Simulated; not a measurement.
## La₂NiO₄: single-point calculation

La₂NiO₄ (disordered cell, 14 atoms in the cell), computed with DFT, PBEsol, plane waves, PAW, no spin polarisation.

The structure derives from an entry of the Crystallography Open Database. Figures and captions count atoms from 1; the log counts them from 0 in places.

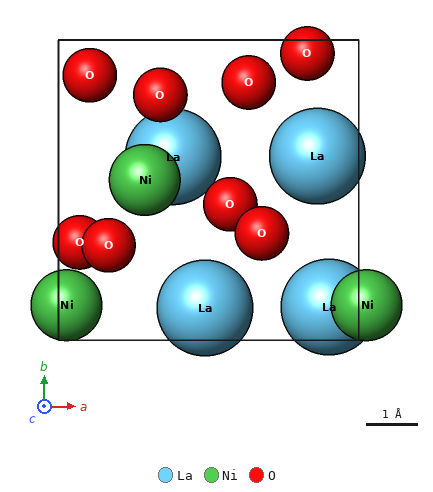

The structure (spheres-only view of the cell of the calculation, along the c axis). An atom can appear more than once, as a periodic image.

Input:
```yaml
crystal:
  lattice:
    - [5.9960269798, 0.0, 0.0]
    - [0.0, 5.9960269798, 0.0]
    - [0.0, 0.0, 5.9960269798]
  atoms:
    - { symbol: La, position: [0.8625852154, 0.6129510465, 0.7019685331] }
    - { symbol: La, position: [0.9011658082, 0.1101456855, 0.1415258613] }
    - { symbol: La, position: [0.3818378554, 0.6110167092, 0.0423880836] }
    - { symbol: La, position: [0.4877805788, 0.1069912606, 0.6722101314] }
    - { symbol: Ni, position: [0.2871927984, 0.5337247619, 0.4646866885] }
    - { symbol: Ni, position: [1.0263147624, 0.1162223393, 0.6752750949] }
    - { symbol: O, position: [0.1664545741, 0.3158704216, -0.1248860933] }
    - { symbol: O, position: [0.8292856995, 0.9550839589, 0.497852492] }
    - { symbol: O, position: [0.6775680748, 0.3557358923, 0.9413950179] }
    - { symbol: O, position: [0.6336954256, 0.8584384246, 0.9265575628] }
    - { symbol: O, position: [1.0705969232, 0.3256231788, 0.4567733646] }
    - { symbol: O, position: [0.1040867159, 0.8824265982, 0.8789842046] }
    - { symbol: O, position: [0.3392624789, 0.8171594641, 0.392939685] }
    - { symbol: O, position: [0.5724351448, 0.4524926966, 0.4626918633] }
basis:
  ecutwfc: 420
  xc_grid: 1
kpoints:
  mp_grid: { grid: [2, 2, 2] }
hamiltonian:
  xc: pbesol
scf:
  occupations: { method: gaussian, width: 0.05 }
  lower_state_search: "off"
output:
  forces: true
  eigenvalues: true
  stress: true
```

Run on 8 threads of Arm Neoverse V2, 24 GiB of memory available, shared host.

Launched with:
```bash
dft run input.yaml --threads 8 --pin off --max-ram 14336MiB --backend cpu --events-out ev --progress --plain --runs-dir out
```

Output:
```
Engine: dft, aarch64-unknown-linux-gnu
Pseudopotentials: kind: paw
Pseudopotential: La, paw, valence charge 11, recommended cutoff 420 eV (normal), La.paw
Pseudopotential: Ni, paw, valence charge 18, recommended cutoff 420 eV (normal), Ni.paw
Pseudopotential: O, paw, valence charge 6, recommended cutoff 420 eV (normal), O.paw
Functional definition: PBEsol
  exchange = pbesol_x
  correlation = pbesol_c
Crystal: 14 atoms, lattice volume = 215.571 Å³
Basis set: ecut = 420 eV, 4169 PW (Γ)
Bands: 78, of which v1, the nominal top of the filled ones, is band 64 counted from 1 (63 counted from 0)
Symmetry: 1 space group operations
Space group: P1 (ITA 1), of the structure as read, at distance tolerance 6.0e-5 Å
k-points: 8
Non-local potential: La, projectors of the file, l = 0: 3, l = 1: 2, l = 2: 2, l = 3: 3
Non-local potential: Ni, projectors of the file, l = 0: 3, l = 1: 2, l = 2: 3, l = 3: 1
Non-local potential: O, projectors of the file, l = 0: 2, l = 1: 2, l = 2: 1
PAW form: soft (Blöchl's): semilocal exchange-correlation on the pseudo side does not see the compensation charge
PAW frozen core: La, regenerated for the run's functional, and the local potential with it (the file was generated under x = pbe(κ = 0.804, μ = 0.2195149727645171), c = pbe(β = 0.06672455060314922))
PAW frozen core: Ni, regenerated for the run's functional, and the local potential with it (the file was generated under x = pbe(κ = 0.804, μ = 0.2195149727645171), c = pbe(β = 0.06672455060314922))
PAW frozen core: O, regenerated for the run's functional, and the local potential with it (the file was generated under x = pbe(κ = 0.804, μ = 0.2195149727645171), c = pbe(β = 0.06672455060314922))
PAW one-centre angular grid: La, 590 points (default); XC on 64 Gauss nodes
PAW one-centre angular grid: Ni, 590 points (default); XC on 64 Gauss nodes
PAW one-centre angular grid: O, 110 points (default); XC on 64 Gauss nodes
Initial density: superposition of atomic densities (neutral atoms: chi_scale 0, normalization atom), corrected by the library's trained network
Initial wavefunctions: pseudopotential atomic-orbital guess
Functional: x = pbesol(κ = 0.804, μ = 0.12345679012345678), c = pbesol(β = 0.046)
SCF iter   1: F=—  HF=-40756.689524 eV  |F-HF|=—  |Δ(HF+E_count)|=         —  Δρ=2.04e-2  dr2=5.63e-1  ethr=1.77e-3  ⟨swp⟩=7.0  Hψ=2441  notcnv=0  defer=25
preconditioner: auto → Resta (q_TF=auto, 2.501 Å⁻¹)  ε∞=6.6  [insulator: Δε(μ)=0.239 eV  Ē_g=10.890 eV  σ=0.050 eV  W_gap=1.00  n_scr=56 (ndim 8)  ℏωp=25.8 eV  f_vac=0.078  D(μ)=0.02/eV (n_scr^D=0)  ε∞_Penn≈6.6]
SCF iter   2: F=—  HF=-40756.561192 eV  |F-HF|=—  |Δ(HF+E_count)|=   1.28e-1  Δρ=8.74e-3  dr2=7.35e-2  ethr=4.40e-4  ⟨swp⟩=3.4  Hψ=1213  notcnv=0  defer=74
SCF iter   3: F=—  HF=-40756.555037 eV  |F-HF|=—  |Δ(HF+E_count)|=   6.16e-3  Δρ=6.96e-3  dr2=6.89e-2  ethr=5.75e-5  ⟨swp⟩=3.0  Hψ=1117  notcnv=0  defer=42
automatic band count: iteration 3 solves 74 bands in place of 78: the levels show a gap, and the empty bands left out lie too high to hold charge; the band table lists the bands solved (type scf.n_extra_bands for more)
SCF iter   4: F=—  HF=-40756.549196 eV  |F-HF|=—  |Δ(HF+E_count)|=   5.84e-3  Δρ=4.07e-3  dr2=2.32e-2  ethr=5.38e-5  ⟨swp⟩=2.6  Hψ=862  notcnv=0  defer=42
SCF iter   5: F=—  HF=-40756.548707 eV  |F-HF|=—  |Δ(HF+E_count)|=   4.89e-4  Δρ=3.93e-3  dr2=2.47e-2  ethr=1.82e-5  ⟨swp⟩=2.0  Hψ=768  notcnv=0  defer=42
SCF iter   6: F=—  HF=-40756.546496 eV  |F-HF|=—  |Δ(HF+E_count)|=   2.21e-3  Δρ=1.04e-3  dr2=2.02e-3  ethr=1.82e-5  ⟨swp⟩=2.0  Hψ=621  notcnv=0  defer=42
SCF iter   7: F=—  HF=-40756.546425 eV  |F-HF|=—  |Δ(HF+E_count)|=   7.08e-5  Δρ=3.61e-4  dr2=3.26e-4  ethr=1.58e-6  ⟨swp⟩=2.0  Hψ=679  notcnv=0  defer=42
SCF iter   8: F=—  HF=-40756.546451 eV  |F-HF|=—  |Δ(HF+E_count)|=   2.56e-5  Δρ=1.11e-4  dr2=3.05e-5  ethr=2.55e-7  ⟨swp⟩=2.0  Hψ=926  notcnv=0  defer=42
SCF iter   9: F=—  HF=-40756.546352 eV  |F-HF|=—  |Δ(HF+E_count)|=   9.86e-5  Δρ=5.82e-5  dr2=7.61e-6  ethr=2.39e-8  ⟨swp⟩=2.0  Hψ=1020  notcnv=0  defer=42
SCF iter  10: F=—  HF=-40756.546354 eV  |F-HF|=—  |Δ(HF+E_count)|=   1.91e-6  Δρ=3.67e-5  dr2=2.93e-6  ethr=5.94e-9  ⟨swp⟩=2.0  Hψ=1022  notcnv=0  defer=42
SCF iter  11: F=—  HF=-40756.546355 eV  |F-HF|=—  |Δ(HF+E_count)|=   5.51e-7  Δρ=1.55e-5  dr2=5.29e-7  ethr=2.29e-9  ⟨swp⟩=2.0  Hψ=988  notcnv=0  defer=42
SCF iter  12: F=—  HF=-40756.546355 eV  |F-HF|=—  |Δ(HF+E_count)|=   2.84e-7  Δρ=9.98e-6  dr2=2.05e-7  ethr=4.13e-10  ⟨swp⟩=2.0  Hψ=898  notcnv=0  defer=42
SCF iter  13: F=-40756.546355 eV  HF=-40756.546355 eV  |F-HF|=4.90e-8  |Δ(HF+E_count)|=   5.27e-8  Δρ=6.83e-6  dr2=8.93e-8  ethr=7.81e-11  ⟨swp⟩=18.8  Hψ=2943  notcnv=0
SCF 1 converged in 13 iterations: F = -40756.546355 eV  dr2 = 8.93e-8
  greatest PAW one-centre occupation: 1.001 electrons in one spin orbital (limit 2), on the Ni atom at site 4 (counted from 0), in its partial waves of l = 1
```

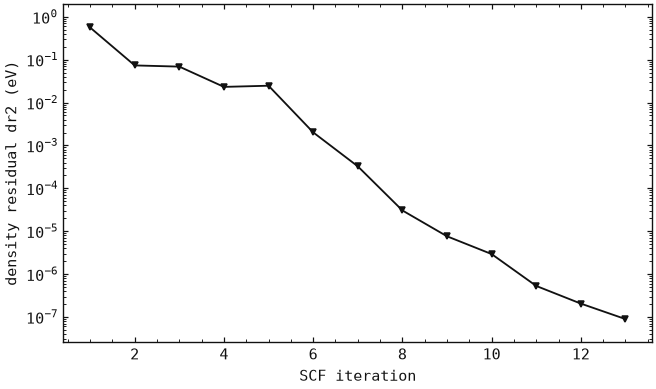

Convergence of the self-consistent field: density residual dr2 against the SCF iteration. The residual falls almost steadily, with no more than small rises.

```
SCF converged after 13 iterations
Free energy (F): -40756.546355 eV
Harris-Foulkes:  -40756.546355 eV  (|F-HF|=4.90e-8)
Internal energy: -40756.545433 eV  (E = F + TS)
E sigma→0 (E₀):  -40756.545894 eV
Entropy (-TS):   -0.000922 eV (-0.066 meV/atom)
Fermi energy:    10.316542 eV
--- Per-component energies (eV) ---
  E_band       = -922.658454
  E_kinetic    = 2734.358087
  E_local      = -15746.431323  (includes V_loc(G=0)·N_el)
  E_nonlocal   = 2056.028007
  E_hartree    = 6592.794470
  E_xc         = -1308.149609
  E_vxc        = -1559.358337  (∫ρ·V_xc dr)
  E_paw        = -25724.718260  (= ΣΔE_a)
  E_vpaw       = -1592.883716  (= ΣTr[D̂ρ^β])
  E_aug_tail   = 0.020136  (compensation charges beyond the density's cutoff)
  E_ewald      = -9361.801860
  E_core_change = 1.354919  (= ΣΔE_core)
  E_smearing   = -0.000922  (= −TS)
  E_closure    = -0.000000  (closes the sum)
  Σ components = -40756.546355   (vs F -40756.546355, Δ=0.00e0)
--- Forces (eV/Å), atoms counted from 1 ---
  atom   1  La    -0.02340271    -0.05377106    -0.28064971
  atom   2  La     0.01324602    -0.07210040     0.12529426
  atom   3  La     0.07067979     0.01001855     0.34501163
  atom   4  La    -0.33992730    -0.09078070    -0.43733908
  atom   5  Ni    -0.11594481     0.17897796     0.08253215
  atom   6  Ni     0.07179960     0.05087304    -0.09222284
  atom   7  O     -0.10920733     0.17781975     0.13242077
  atom   8  O     -0.05804677     0.13381676     0.08025957
  atom   9  O     -0.30672255     0.09299238    -0.13283565
  atom  10  O      0.24688973     0.07574726     0.12752705
  atom  11  O      0.21413421    -0.05925118    -0.09033473
  atom  12  O      0.25234529    -0.16468790    -0.02021501
  atom  13  O     -0.01066281     0.12965708     0.10243760
  atom  14  O      0.09473543    -0.40908233     0.05823559
  max |Σ_I F_I| component: 2.29e-4 eV/Å
--- Stress (GPa, compression-positive) ---
        3.231895       0.341899      -3.761104
        0.341905      -2.778331      -1.832474
       -3.761100      -1.832472       1.326426
  P = ⅓ Tr σ = 0.5933 GPa (5.933 kbar)
--- Band table (eV; the first three rows and the last of 8) ---
  k-point 0: bands = ["-92.6947", "-92.6946", "-53.6448", "-53.6132", "-53.5275", "-53.5031", "-52.6172", "-52.5928", "-20.8948", "-20.7669", "-20.6059", "-20.5149", "-8.9181", "-8.5120", "-8.3357", "-8.1238", "-7.5795", "-7.4422", "-7.0003", "-6.9790", "-4.9835", "-4.7220", "-4.6729", "-4.5656", "-4.4406", "-4.3763", "-4.3006", "-4.0733", "-3.9534", "-3.2259", "-2.6936", "-2.5067", "3.9933", "4.7887", "5.3098", "5.5317", "5.6266", "5.7999", "5.9279", "6.0988", "6.2727", "6.4197", "6.6491", "6.7900", "7.0299", "7.1671", "7.2488", "7.3753", "7.5451", "7.6383", "7.6515", "7.8227", "7.9286", "8.0567", "8.1865", "8.4204", "9.0076", "9.2549", "9.3622", "9.5073", "9.6264", "9.6417", "9.8770", "10.1441", "10.9065", "11.5009", "12.8289", "13.3769", "13.4836", "13.6485", "13.8418", "13.9211", "13.9676", "13.9797"]
  k-point 1: bands = ["-92.6947", "-92.6946", "-53.6448", "-53.6132", "-53.5275", "-53.5031", "-52.6172", "-52.5928", "-20.8738", "-20.7735", "-20.6189", "-20.5158", "-8.7942", "-8.5412", "-8.3060", "-7.9566", "-7.8407", "-7.5652", "-7.2094", "-7.0114", "-4.8434", "-4.7550", "-4.6442", "-4.5362", "-4.4490", "-4.2381", "-4.1136", "-3.8107", "-3.6234", "-3.5020", "-2.9127", "-2.7256", "4.1407", "4.8073", "5.2643", "5.5563", "5.6495", "5.7751", "5.9342", "6.1408", "6.2391", "6.5029", "6.6033", "6.7370", "6.9200", "7.0160", "7.2006", "7.3742", "7.4328", "7.5498", "7.6466", "7.8319", "7.9887", "8.0789", "8.2644", "8.4256", "9.0779", "9.1863", "9.4112", "9.4687", "9.5926", "9.7483", "9.9066", "10.2068", "10.8923", "11.4266", "12.9701", "13.2930", "13.6037", "13.7074", "13.8403", "13.8988", "13.9645", "13.9720"]
  k-point 2: bands = ["-92.6947", "-92.6946", "-53.6448", "-53.6132", "-53.5275", "-53.5031", "-52.6172", "-52.5928", "-20.8639", "-20.7729", "-20.6157", "-20.5317", "-8.7519", "-8.4447", "-8.2088", "-7.9855", "-7.8217", "-7.7794", "-7.3316", "-7.0119", "-4.9526", "-4.8427", "-4.5510", "-4.3614", "-4.3120", "-4.2451", "-4.0014", "-3.7811", "-3.6360", "-3.4009", "-3.0639", "-2.8840", "4.0508", "4.9644", "5.3516", "5.4965", "5.5790", "5.7443", "5.9239", "5.9639", "6.2718", "6.3565", "6.4410", "6.7521", "6.8200", "7.0431", "7.1243", "7.4785", "7.5451", "7.6884", "7.7760", "7.9064", "8.0337", "8.0812", "8.2888", "8.4124", "8.9822", "9.1853", "9.2941", "9.5226", "9.6613", "9.7321", "9.8690", "10.2245", "10.7267", "11.4710", "13.4168", "13.4210", "13.6636", "13.7801", "13.8665", "13.8988", "13.9321", "14.0135"]
  k-point 7: bands = ["-92.6947", "-92.6946", "-53.6448", "-53.6132", "-53.5275", "-53.5031", "-52.6172", "-52.5928", "-20.8543", "-20.7482", "-20.6233", "-20.5561", "-9.0705", "-8.4345", "-8.1667", "-8.0853", "-7.9787", "-7.2791", "-7.1982", "-6.9402", "-4.7470", "-4.6452", "-4.6120", "-4.4728", "-4.3662", "-4.2721", "-4.2429", "-4.1954", "-3.6172", "-3.3278", "-2.9980", "-2.7535", "4.2242", "4.9294", "5.2837", "5.3744", "5.8226", "5.8732", "5.9725", "6.1585", "6.3815", "6.5946", "6.6502", "6.7936", "6.9299", "7.0899", "7.1624", "7.3267", "7.3768", "7.5336", "7.6245", "7.6998", "7.8158", "7.9508", "8.0931", "8.5421", "9.1722", "9.2166", "9.3606", "9.5391", "9.6749", "9.7076", "9.9250", "10.2044", "10.4490", "11.3796", "13.0800", "13.1365", "13.5343", "13.7129", "13.8623", "13.9096", "13.9634", "14.0371"]
```

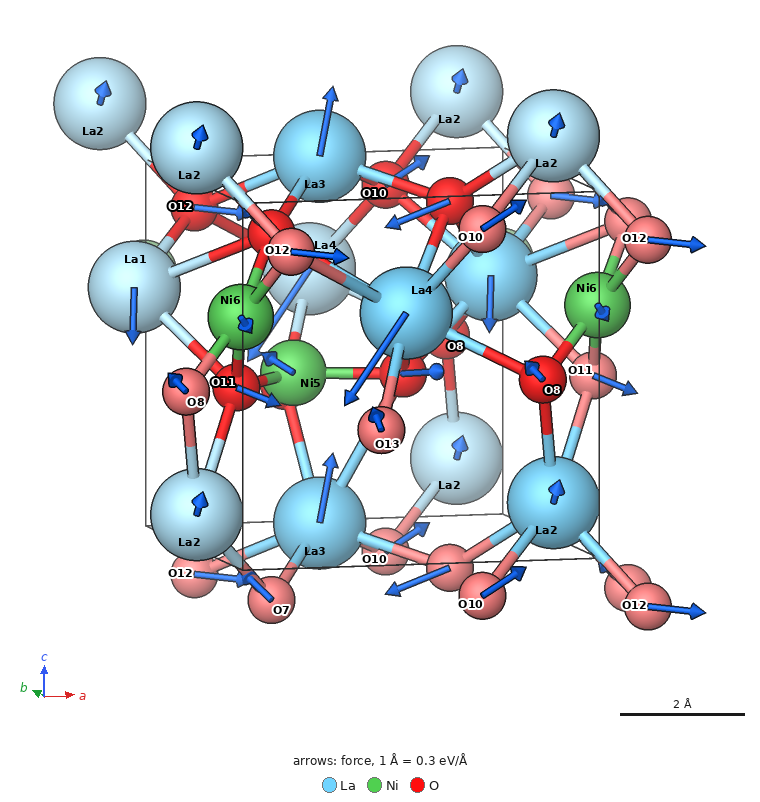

Forces on the atoms as blue arrows (ball-and-stick view of the cell of the calculation, seen slightly off an axis; neighbours outside the cell are drawn fainter; atoms are numbered from 1 in the order of the input). The largest act on La4 (0.56 eV/Å); O14 (0.42 eV/Å); La3 (0.35 eV/Å); O9 (0.35 eV/Å), among others. 

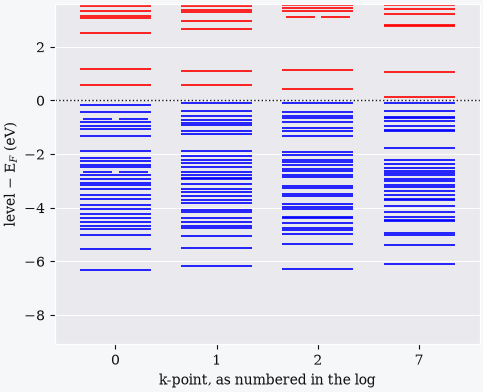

Kohn–Sham levels near the Fermi level (dotted) at the few k-points that the log prints; levels within 0.02 eV of each other stand side by side. Among these points the highest filled and lowest empty levels are 0.22 eV apart; the gap on the full mesh, 0.15 eV, has an edge at a point that isn't printed.

Key numbers:

- outcome: converged
- electrons treated: 128
- free energy: −40756.5464 eV
- Fermi energy: 10.317 eV
- gap on the k-point mesh: 0.15 eV
- pressure: 0.59 GPa
- largest force (length of the vector): 0.561 eV/Å
- wall time: 1.6 s (CPU time 10 s)
- peak memory: 0.92 GiB

Remarks:

Settings chosen away from the usual ones: basis.xc_grid set to 1. So coarse a mesh can miss the band edges, so the true gap of this method can be much smaller, or zero. The run has no spin polarisation, so a magnetic state may lie lower. The k-point mesh is coarse for a cell of this size, so the results may not be converged.
